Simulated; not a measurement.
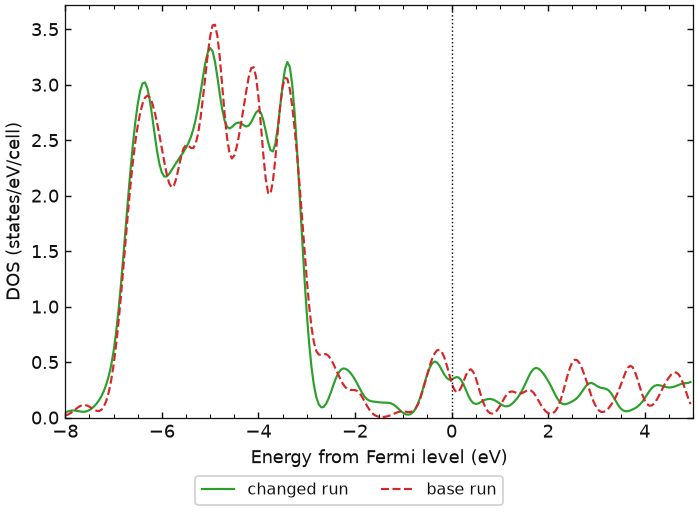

Densities of states of two runs on Ag, space group Fm-3m (No. 225), 1 atom in the cell, each from its own Fermi level, built from the levels of each run's k mesh with Gaussians 0.4 eV wide, which blur the band edges.

Input of the base run:

```
crystal:
  lattice:
    - [0.0, 2.01360858, 2.01360858]
    - [2.01360858, 0.0, 2.01360858]
    - [2.01360858, 2.01360858, 0.0]
  atoms:
    - { symbol: Ag, position: [0.0, 0.0, 0.0] }
  symmetry: { tolerance: 0.0003 }
kpoints:
  mp_grid: { grid: [8, 8, 8], shift: [0, 0, 0] }
magnetization:
  spin_polarized: false
scf:
  occupations: { method: fermi_dirac }
hamiltonian:
  pseudopotentials: { kind: paw }
  xc: r2scan
basis:
  ecutwfc: 500
output:
  forces: true
  stress: true
  eigenvalues: true
  write_density: true
  write_potential: true
  elf: true
  volumetric_format: npy
```

Run as:
```bash
dft run input.yaml --threads 1 --pin off --max-ram 2560MiB --backend cpu --events-out ev --progress --plain --runs-dir out
```

The second run changes kpoints.mp_grid.grid from [8, 8, 8] to [10, 10, 10].

What does the change do to the electronic structure?

Both runs have no gap on their mesh. The finer mesh has more levels, so its curve is smoother. The free energy falls by 16.3 meV an atom.

Time and hardware: two timed runs behind this needed 0.96 s of wall time each, on one thread of Intel Xeon 6975P-C (Granite Rapids). The hosts were shared, and the program was a development build.
